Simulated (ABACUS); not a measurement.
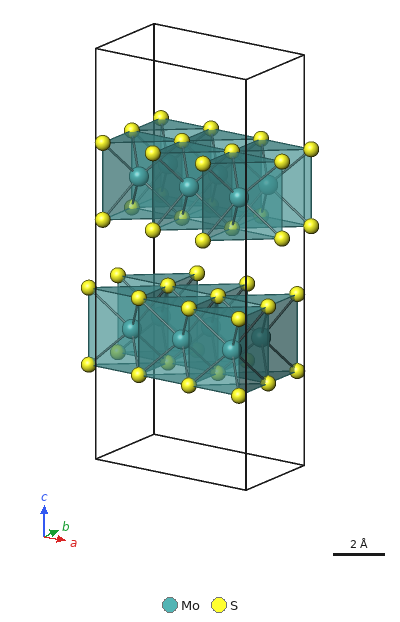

*The input geometry (polyhedral view of the 3 × 2 repeat of the cell, with the vacuum cut short, seen slightly off an axis; polyhedra are completed across the faces of the cell). An atom can appear more than once, as a periodic image.*

**MoS2: band-structure run (part 1 of 3)**

MoS2 (P-3m1, 6 atoms in the cell), computed with Kohn-Sham DFT of a periodic cell, PBEsol, PseudoDojo NC SR 0.4.1 PBEsol standard, no spin polarisation (ABACUS 3.10.1).

The structure derives from a Materials Project entry.

**The program's output**
```
ABACUS v3.10.1

               Atomic-orbital Based Ab-initio Computation at UStc

 ------------------------------------------------------------------------------------

 READING GENERAL INFORMATION
                           global_out_dir = OUT.MoS2/
                           global_in_card = INPUT
                               pseudo_dir = ./
                              orbital_dir =
                                    DSIZE = 4
                                    GSIZE = 1

 READING UNITCELL INFORMATION
                                    ntype = 2
                  lattice constant (Bohr) = 1.88973
              lattice constant (Angstrom) = 1

 READING ATOM TYPE 1
                               atom label = Mo
                      L=0, number of zeta = 1
                      L=1, number of zeta = 1
                      L=2, number of zeta = 1
             number of atom for this type = 2

 READING ATOM TYPE 2
                               atom label = S
                      L=0, number of zeta = 1
                      L=1, number of zeta = 1
                      L=2, number of zeta = 1
             number of atom for this type = 4

                        TOTAL ATOM NUMBER = 6
DIRECT COORDINATES
    atom                   x                   y                   z     mag                  vx                  vy                  vz
taud_Mo1            0.3333333333        0.6666666667        0.8511602300  0.0000        0.0000000000        0.0000000000        0.0000000000
taud_Mo2            0.6666666667        0.3333333333        0.1488397700  0.0000        0.0000000000        0.0000000000        0.0000000000
taud_S1            0.6666666667        0.3333333333        0.7796253900  0.0000        0.0000000000        0.0000000000        0.0000000000
taud_S2            0.3333333333        0.6666666667        0.0772510000  0.0000        0.0000000000        0.0000000000        0.0000000000
taud_S3            0.6666666667        0.3333333333        0.9227490000  0.0000        0.0000000000        0.0000000000        0.0000000000
taud_S4            0.3333333333        0.6666666667        0.2203746100  0.0000        0.0000000000        0.0000000000        0.0000000000

                          Volume (Bohr^3) = 1284.37
                             Volume (A^3) = 190.324

 Lattice vectors: (Cartesian coordinate: in unit of a_0)
             +3.18454                  +0                  +0
             -1.59227            +2.75789                  +0
                   +0                  +0            +21.6705
 Reciprocal vectors: (Cartesian coordinate: in unit of 2 pi/a_0)
            +0.314017           +0.181298                  -0
                   -0           +0.362596                  -0
                   +0                  -0          +0.0461456
 The esolver type has been set to : ksdft_pw

                PAO radial cut off (Bohr) = 7

 Read in pseudopotential file is Mo.upf
                     pseudopotential type = NC
          exchange-correlation functional = PBESOL
                 nonlocal core correction = 1
                        valence electrons = 14
                                     lmax = 2
                           number of zeta = 4
                     number of projectors = 6
                           L of projector = 0
                           L of projector = 0
                           L of projector = 1
                           L of projector = 1
                           L of projector = 2
                           L of projector = 2
                PAO radial cut off (Bohr) = 7

 Read in pseudopotential file is S.upf
                     pseudopotential type = NC
          exchange-correlation functional = PBESOL
                 nonlocal core correction = 1
                        valence electrons = 6
                                     lmax = 2
                           number of zeta = 2
                     number of projectors = 6
                           L of projector = 0
                           L of projector = 0
                           L of projector = 1
                           L of projector = 1
                           L of projector = 2
                           L of projector = 2
     initial pseudo atomic orbital number = 36

 SETUP THE ELECTRONS NUMBER
            electron number of element Mo = 14
      total electron number of element Mo = 28
             electron number of element S = 6
       total electron number of element S = 24
            AUTOSET number of electrons:  = 52
                           occupied bands = 26
                                   NBANDS = 38
                                   NLOCAL = 54

%%%%%%%%%%%%%%%%%%%%%%%%%%%%%%%%%%%%%%%%%%%%%%%%%%%%%%%%%%%%%%%%%%%%%%%%%%%%%%%%%%%%%%%%%%%%%%%%%%%%%%%%%%
 Warning: the number of valence electrons in pseudopotential > 6 for Mo: [Kr] 4d5 5s1
 Pseudopotentials with additional electrons can yield (more) accurate outcomes, but may be less efficient.
 If you're confident that your chosen pseudopotential is appropriate, you can safely ignore this warning.
%%%%%%%%%%%%%%%%%%%%%%%%%%%%%%%%%%%%%%%%%%%%%%%%%%%%%%%%%%%%%%%%%%%%%%%%%%%%%%%%%%%%%%%%%%%%%%%%%%%%%%%%%%

 SETUP THE PLANE WAVE BASIS
 energy cutoff for charge/potential (unit:Ry) = 324
            fft grid for charge/potential = [ 36, 36, 240 ]
                        fft grid division = [ 1, 1, 1 ]
        big fft grid for charge/potential = [ 36, 36, 240 ]
                                     nbxx = 311040
                                     nrxx = 311040

 SETUP PLANE WAVES FOR CHARGE/POTENTIAL
                    number of plane waves = 126439
                         number of sticks = 805

 PARALLEL PW FOR CHARGE/POTENTIAL
     PROC   COLUMNS(POT)             PW
        1            805         126439
 --------------- sum -------------------
        1            805         126439
                            number of |g| = 5981
                                  max |g| = 29.3048
                                  min |g| = 0

----------- Double Check Mixing Parameters Begin ------------
mixing_type: broyden
mixing_beta: 0.7
mixing_gg0: 1
mixing_gg0_min: 0.1
mixing_ndim: 8
----------- Double Check Mixing Parameters End ------------

 LATTICE VECTORS: (CARTESIAN COORDINATE: IN UNIT OF A0)
             +3.18454                  +0                  +0
             -1.59227            +2.75789                  +0
                   +0                  +0            +21.6705
                       right hand lattice = 1
                                   NORM_A = 3.18454
                                   NORM_B = 3.18454
                                   NORM_C = 21.6705
                           ALPHA (DEGREE) = 90
                           BETA  (DEGREE) = 90
                           GAMMA (DEGREE) = 120

 The lattice vectors have been changed (STRU_SIMPLE.cif)

(for optimal symmetric configuration:)
                             BRAVAIS TYPE = 4
                     BRAVAIS LATTICE NAME = 04. Hexagonal cell
                                    ibrav = 4
                                    IBRAV = 4
                                  BRAVAIS = HEXAGONAL CELL
                       LATTICE CONSTANT A = 3.18454
                                C/A RATIO = 6.80492
Original cell was already a primitive cell.
                        ROTATION MATRICES = 24
              PURE POINT GROUP OPERATIONS = 12
                   SPACE GROUP OPERATIONS = 12
                                       C2 = 3
                                       C3 = 2
                                       C4 = 0
                                       C6 = 0
                                       S1 = 3
                                       S3 = 0
                                       S4 = 0
                                       S6 = 2
                              POINT GROUP = D_3d
                                       C2 = 3
                                       C3 = 2
                                       C4 = 0
                                       C6 = 0
                                       S1 = 3
                                       S3 = 0
                                       S4 = 0
                                       S6 = 2
               POINT GROUP IN SPACE GROUP = D_3d

 SETUP K-POINTS
                                    nspin = 1
                   Input type of k points = Monkhorst-Pack(Gamma)
                                   nkstot = 128
                       right hand lattice = 1
(for reciprocal lattice: )
                             BRAVAIS TYPE = 4
                     BRAVAIS LATTICE NAME = 04. Hexagonal cell
                                    ibrav = 4
                       right hand lattice = 1
(for k-lattice: )
                             BRAVAIS TYPE = 4
                     BRAVAIS LATTICE NAME = 04. Hexagonal cell
                                    ibrav = 4
                       right hand lattice = 1
                        ROTATION MATRICES = 24
                               nkstot_ibz = 20
K-POINTS REDUCTION ACCORDING TO SYMMETRY
     IBZ    DIRECT_X    DIRECT_Y    DIRECT_Z  WEIGHT  ibz2bz
       1  0.00000000  0.00000000  0.00000000  0.0078       0
       2 -0.12500000  0.12500000  0.00000000  0.0469       1
       3 -0.25000000  0.25000000  0.00000000  0.0469       2
       4 -0.37500000  0.37500000  0.00000000  0.0469       3
       5  0.50000000  0.50000000  0.00000000  0.0234       4
       6 -0.12500000  0.25000000  0.00000000  0.0469       9
       7 -0.25000000  0.37500000  0.00000000  0.0938      10
       8  0.50000000  0.37500000  0.00000000  0.0938      11
       9  0.50000000  0.25000000  0.00000000  0.0469      18
      10  0.37500000  0.37500000  0.00000000  0.0469      19
      11  0.00000000  0.00000000  0.50000000  0.0078      64
      12 -0.12500000  0.12500000  0.50000000  0.0469      65
      13 -0.25000000  0.25000000  0.50000000  0.0469      66
      14 -0.37500000  0.37500000  0.50000000  0.0469      67
      15  0.50000000  0.50000000  0.50000000  0.0234      68
      16 -0.12500000  0.25000000  0.50000000  0.0469      73
      17 -0.25000000  0.37500000  0.50000000  0.0938      74
      18  0.50000000  0.37500000  0.50000000  0.0938      75
      19  0.50000000  0.25000000  0.50000000  0.0469      82
      20  0.37500000  0.37500000  0.50000000  0.0469      83

                               nkstot now = 20
[... K-POINTS DIRECT COORDINATES: 20 rows ...]

           k-point number in this process = 5
       minimum distributed K point number = 5
[... stars of the k points ...]

[... K-POINTS CARTESIAN COORDINATES: 5 rows ...]

[... K-POINTS DIRECT COORDINATES: 5 rows ...]

 SETUP PLANE WAVES FOR WAVE FUNCTIONS
     energy cutoff for wavefunc (unit:Ry) = 81
              fft grid for wave functions = [ 36, 36, 240 ]
                    number of plane waves = 22091
                         number of sticks = 253

 PARALLEL PW FOR WAVE FUNCTIONS
     PROC   COLUMNS(POT)             PW
        1            253          22091
 --------------- sum -------------------
        1            253          22091

 SETUP NONLOCAL PSEUDOPOTENTIALS IN PLANE WAVE BASIS
 Mo non-local projectors:
 projector 1 L=0
 projector 2 L=0
 projector 3 L=1
 projector 4 L=1
 projector 5 L=2
 projector 6 L=2
 S non-local projectors:
 projector 1 L=0
 projector 2 L=0
 projector 3 L=1
 projector 4 L=1
 projector 5 L=2
 projector 6 L=2
      TOTAL NUMBER OF NONLOCAL PROJECTORS = 108

 Init Non-Local PseudoPotential table :
 Init Non-Local-Pseudopotential done.

                                     npwx = 15891

 Make real space PAO into reciprocal space.
       max mesh points in Pseudopotential = 701
     dq(describe PAO in reciprocal space) = 0.01
                                    max q = 1084

 number of pseudo atomic orbitals for Mo is 4
WARNING: norm of atomic wavefunction # 3 of atomic type Mo is 0.999077, renormalized
WARNING: norm of atomic wavefunction # 4 of atomic type Mo is 0.989366, renormalized

 number of pseudo atomic orbitals for S is 2
WARNING: norm of atomic wavefunction # 1 of atomic type S is 0.999996, renormalized
WARNING: norm of atomic wavefunction # 2 of atomic type S is 0.999702, renormalized

 -------------------------------------------
 SELF-CONSISTENT
 -------------------------------------------
                                 init_chg = atomic

 PW ALGORITHM --------------- ION=   1  ELEC=   1--------------------------------

 Density error is 1.12506608561
                          Error Threshold = 0.01
----------------------------------------------------------
     Energy           Rydberg                 eV
----------------------------------------------------------
 E_KohnSham     -369.1274155849      -5022.2361399693
 E_Harris       -387.3683819080      -5270.4172189891
 E_Fermi        0.3459590758         4.7070147053
----------------------------------------------------------

 PW ALGORITHM --------------- ION=   1  ELEC=   2--------------------------------

 Density error is 5.34140940652
                          Error Threshold = 0.00216358862616
----------------------------------------------------------
     Energy           Rydberg                 eV
----------------------------------------------------------
 E_KohnSham     -368.8177860636      -5018.0234142094
 E_Harris       -316.2363875898      -4302.6167861576
 E_Fermi        0.1847021794         2.5130020729
----------------------------------------------------------

 PW ALGORITHM --------------- ION=   1  ELEC=   3--------------------------------

 Density error is 0.14230605359
                          Error Threshold = 0.00216358862616
----------------------------------------------------------
     Energy           Rydberg                 eV
----------------------------------------------------------
 E_KohnSham     -369.6479345824      -5029.3181642518
 E_Harris       -376.3458221076      -5120.4475991574
 E_Fermi        0.3154735507         4.2922378573
----------------------------------------------------------

 PW ALGORITHM --------------- ION=   1  ELEC=   4--------------------------------

 Density error is 0.00354241318511
                          Error Threshold = 0.000273665487673
----------------------------------------------------------
     Energy           Rydberg                 eV
----------------------------------------------------------
 E_KohnSham     -369.6620511338      -5029.5102297877
 E_Harris       -370.2828249296      -5037.9562905790
 E_Fermi        0.3011566773         4.0974468019
----------------------------------------------------------

 PW ALGORITHM --------------- ION=   1  ELEC=   5--------------------------------

 Density error is 0.00125960025458
                          Error Threshold = 6.81233304829e-06
----------------------------------------------------------
     Energy           Rydberg                 eV
----------------------------------------------------------
 E_KohnSham     -369.6628746453      -5029.5214342355
 E_Harris       -368.1117373318      -5008.4171283915
 E_Fermi        0.2984303170         4.0603527673
----------------------------------------------------------

 PW ALGORITHM --------------- ION=   1  ELEC=   6--------------------------------

 Density error is 0.000229440225041
                          Error Threshold = 2.42230818188e-06
----------------------------------------------------------
     Energy           Rydberg                 eV
----------------------------------------------------------
 E_KohnSham     -369.6629521751      -5029.5224890830
 E_Harris       -369.2148547596      -5023.4258109724
 E_Fermi        0.3009814562         4.0950627973
----------------------------------------------------------

 PW ALGORITHM --------------- ION=   1  ELEC=   7--------------------------------

 Density error is 6.19109650336e-05
                          Error Threshold = 4.41231202002e-07
----------------------------------------------------------
     Energy           Rydberg                 eV
----------------------------------------------------------
 E_KohnSham     -369.6629653062      -5029.5226677404
 E_Harris       -369.2917838028      -5024.4724843026
 E_Fermi        0.3023379221         4.1135184625
----------------------------------------------------------

 PW ALGORITHM --------------- ION=   1  ELEC=   8--------------------------------

 Density error is 3.50620152197e-05
                          Error Threshold = 1.19059548141e-07
----------------------------------------------------------
     Energy           Rydberg                 eV
----------------------------------------------------------
 E_KohnSham     -369.6629657474      -5029.5226737429
 E_Harris       -369.3867746227      -5025.7649007106
 E_Fermi        0.3035582905         4.1301224260
----------------------------------------------------------

 PW ALGORITHM --------------- ION=   1  ELEC=   9--------------------------------
```
